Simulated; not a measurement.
**A series of single points on Ru**

System: Ru (P6₃/mmc, 2 atoms in the cell).
Method: DFT PBE, scalar-relativistic, plane waves, PAW, PAW set soft_1, spin-polarised.

The 6 runs differ only in the geometry, by an even scaling of the cell at fixed fractional positions. The total moment is held fixed by the input. The structure derives from an entry of the Crystallography Open Database.

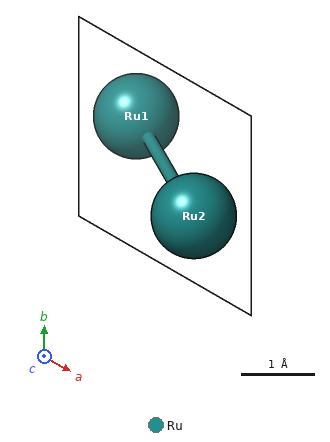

Figure 1. The structure of run 4 (ball-and-stick view of the cell of the calculation, along the c axis; atoms are numbered from 1 in the order of the input). An atom can appear more than once, as a periodic image.

## Input of run 4
```yaml
crystal:
  lattice:
    - [2.7555728187, 0.0, 0.0]
    - [-1.3777864094, 2.386396063, 0.0]
    - [0.0, 0.0, 4.3531762481]
  atoms:
    - { symbol: Ru, position: [0.3333333333, 0.6666666667, 0.25], spin: 0.375 }
    - { symbol: Ru, position: [0.6666666667, 0.3333333333, 0.75], spin: 0.375 }
basis:
  ecutwfc: 420
kpoints:
  mp_grid: { grid: [21, 21, 12] }
hamiltonian:
  xc: pbe
  pseudopotentials: { kind: paw, paw: { folder: soft_1 } }
scf:
  occupations: { method: gaussian, width: 0.15 }
  lower_state_search: "off"
output:
  forces: true
  stress: true
  eigenvalues: true
  populations: true
magnetization:
  spin_polarized: true
  initial_magnetization: 0.75
  spin_locking: { lock_magnetization: hard }
```

Command:
```bash
dft run input.yaml --threads 2 --pin off --max-ram 4096MiB --backend cpu --events-out ev --progress --plain --runs-dir out
```

Run 3 differs from it as follows:
```diff
-    - [2.7555728187, 0.0, 0.0]
-    - [-1.3777864094, 2.386396063, 0.0]
-    - [0.0, 0.0, 4.3531762481]
+    - [2.6830237894, 0.0, 0.0]
+    - [-1.3415118947, 2.3235667606, 0.0]
+    - [0.0, 0.0, 4.238565337]
```

## Results, with one run withheld

| run | volume per atom (Å³) | free energy per atom, from the lowest run given (meV) | pressure (GPa) |
| --- | --- | --- | --- |
| 1 | 12.111 | 252.02 | 56.46 |
| 2 | 12.662 | 98.35 | 33.79 |
| 3 | 13.212 | ? | ? |
| 4 | 14.313 | 0.00 | −9.68 |
| 5 | 14.864 | 49.20 | −18.58 |
| 6 | 15.414 | 125.41 | −25.54 |

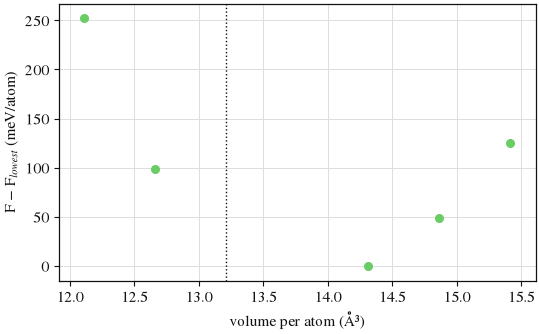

Figure 2. Free energy per atom of the runs given; the dotted line marks run 3.

What should run 3 give?

A cubic polynomial in V^(−2/3) (the Birch–Murnaghan form), fitted to the 5 runs given, misses them by at most 0.06 meV per atom. With x = V^(−2/3) − 0.17404 Å⁻², it reads F = −14.604 + 1015.1 x + 9.9567e+05 x² + 2.4301e+06 x³ (meV per atom). At run 3 it gives 14.47 meV per atom, and the run itself gives 14.35. The slope of the fit gives a pressure −dF/dV of 15.81 GPa there, and the run prints 15.84 GPa. The fit has its minimum at 13.834 Å³ per atom, where V d²F/dV² gives 308 GPa. Cell shape and fractional positions are held, so this is the stiffness under even scaling; the relaxed bulk modulus wasn't computed.

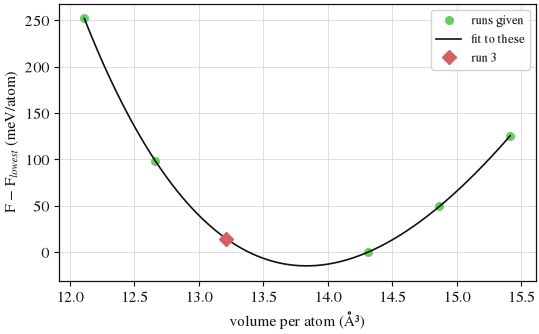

Figure 3. The fit and the withheld run.

## Output, shortened to warnings, some set-up lines, iterations and results (run 3)
```
Warning: output.stress: scf.convergence.dr2_threshold = 1e-7 eV (the SCF's general default) is looser than the 2e-10 eV advised for a printed stress (1e-10 eV for each atom of the cell: 2). What an SCF threshold leaves in a stress goes as its square root, and in the free energy as the threshold itself, and one threshold admits the most on a small cell: of the crystals measured, under no hybrid …
Basis set: ecut = 420 eV, 537 PW (Γ), exchange–correlation on 36×36×60 points (8 copies of the dense FFT grid, shifted against one another)
Symmetry: 24 space group operations
k-points: 336 of 5292
Initial density: superposition of atomic densities (chi_scale 0.1, normalization cell)
[...]
SCF iter   1: F=—  HF=-11758.471936 eV  |F-HF|=—  |Δ(HF+E_count)|=         —  Δρ=6.37e-2 (↑6.37e-2 ↓5.75e-2)  dr2=3.63e0  dr2_m=1.09e-2  M=0.750 μB ∫|m|=0.750 μB  β_m=0.30  …
SCF iter   2: F=—  HF=-11757.796483 eV  |F-HF|=—  |Δ(HF+E_count)|=   6.75e-1  Δρ=4.18e-2 (↑4.18e-2 ↓3.89e-2)  dr2=1.59e0  dr2_m=5.06e-3  M=0.750 μB ∫|m|=0.750 μB  β_m=0.58  …
SCF iter   3: F=—  HF=-11757.292516 eV  |F-HF|=—  |Δ(HF+E_count)|=   5.04e-1  Δρ=5.11e-3 (↑4.29e-3 ↓5.11e-3)  dr2=7.89e-3  dr2_m=5.66e-5  M=0.750 μB ∫|m|=0.750 μB  β_m=0.77  …
SCF iter   4: F=—  HF=-11757.298732 eV  |F-HF|=—  |Δ(HF+E_count)|=   6.22e-3  Δρ=3.14e-4 (↑2.98e-4 ↓3.14e-4)  dr2=4.63e-5  dr2_m=2.84e-6  M=0.750 μB ∫|m|=0.750 μB  β_m=0.81  …
SCF iter   5: F=—  HF=-11757.298748 eV  |F-HF|=—  |Δ(HF+E_count)|=   1.64e-5  Δρ=1.53e-4 (↑1.53e-4 ↓9.47e-5)  dr2=1.05e-5  dr2_m=4.70e-7  M=0.750 μB ∫|m|=0.750 μB  β_m=0.81  …
SCF iter   6: F=—  HF=-11757.298748 eV  |F-HF|=—  |Δ(HF+E_count)|=   5.88e-8  Δρ=6.72e-5 (↑6.72e-5 ↓4.50e-5)  dr2=2.53e-6  dr2_m=8.25e-8  M=0.750 μB ∫|m|=0.750 μB  β_m=0.78  …
SCF iter   7: F=-11757.298747 eV  HF=-11757.298747 eV  |F-HF|=1.06e-8  |Δ(HF+E_count)|=   5.87e-7  Δρ=1.25e-5 (↑1.25e-5 ↓5.94e-6)  dr2=3.85e-8  dr2_m=1.24e-8  M=0.750 μB …
SCF iter   8: F=-11757.298747 eV  HF=-11757.298747 eV  |F-HF|=1.98e-10  |Δ(HF+E_count)|=   1.00e-8  Δρ=2.45e-6 (↑2.45e-6 ↓1.35e-6)  dr2=8.49e-10  dr2_m=6.81e-10  M=0.750 μB …
SCF iter   9: F=-11757.298747 eV  HF=-11757.298747 eV  |F-HF|=6.73e-11  |Δ(HF+E_count)|=  8.17e-10  Δρ=4.30e-7 (↑4.30e-7 ↓1.83e-7)  dr2=8.71e-11  dr2_m=4.65e-12  M=0.750 μB …
SCF 1 converged in 9 iterations: F = -11757.298747 eV  dr2 = 8.71e-11
SCF converged after 9 iterations
Stability checked in part: among states of this total moment the steps that led to this state did not find it unstable. No probe was made; neither looks for a lower state of another moment (fixed_total_moment; see scf.lower_state_search)
Magnetization: 0.7500 μB (16.3750 up, 15.6250 down)
Absolute magnetization: 0.7500 μB (∫|ρ↑−ρ↓|, with the PAW one-centre terms)
Spin contamination: 0.0003 ħ² per cell (⟨S²⟩ above its minimum at these occupations)
Per-site moments (μB) at R_I (Å): [(0.33946151246555345, 1.0828339430191904), (0.33946151246555334, 1.0828339430191904)]
Free energy (F): -11757.298747 eV
Harris-Foulkes:  -11757.298747 eV  (|F-HF|=6.73e-11)
Internal energy: -11757.278681 eV  (E = F + TS)
E sigma→0 (E₀):  -11757.288714 eV
Entropy (-TS):   -0.020066 eV (-10.033 meV/atom)
Fermi energy:    24.141549 (↑ 24.490809, ↓ 23.792289) eV
--- Per-component energies (eV) ---
  E_band       = -89.274296
  E_kinetic    = 923.594693
  E_local      = -2483.615669  (includes V_loc(G=0)·N_el)
  E_nonlocal   = 825.397860
  E_hartree    = 824.714072
  E_xc         = -341.206316
  E_vxc        = -431.604091  (∫ρ·V_xc dr)
  E_paw        = -7003.317938  (= ΣΔE_a)
  E_vpaw       = -572.475927  (= ΣTr[D̂ρ^β])
  E_aug_tail   = 0.001235  (compensation charges beyond the density's cutoff)
  E_ewald      = -4502.846618
  E_smearing   = -0.020066  (= −TS)
  E_closure    = 0.000000  (closes the sum)
  Σ components = -11757.298747   (vs F -11757.298747, Δ=0.00e0)
--- Forces (eV/Å), atoms counted from 1 ---
  atom   1  Ru     0.00000000    -0.00000000     0.00000000
  atom   2  Ru     0.00000000     0.00000000    -0.00000000
  max |Σ_I F_I| component: 1.85e-17 eV/Å
--- Stress (GPa, compression-positive) ---
       15.536854       0.000000      -0.000000
        0.000000      15.536854      -0.000000
       -0.000000      -0.000000      16.444772
  P = ⅓ Tr σ = 15.8395 GPa (158.395 kbar)
--- Löwdin populations: 2 sites ---
  site symbol       q [e]    m [muB]
     0     Ru     15.8931     0.3682
     1     Ru     15.8931     0.3682
  spilling = 0.006684 (of n_electrons = 32.000000)
```

The program warns: the SCF threshold is looser than advised for the printed stress.

Cost: 6 timed runs behind this (PBE single point; inputs of 2 atoms) needed 19 to 23 s of wall time each (median 21 s), on 2 threads of Intel Xeon Platinum 8259CL (Skylake/Cascade Lake). The hosts were shared, and the program was a development build.
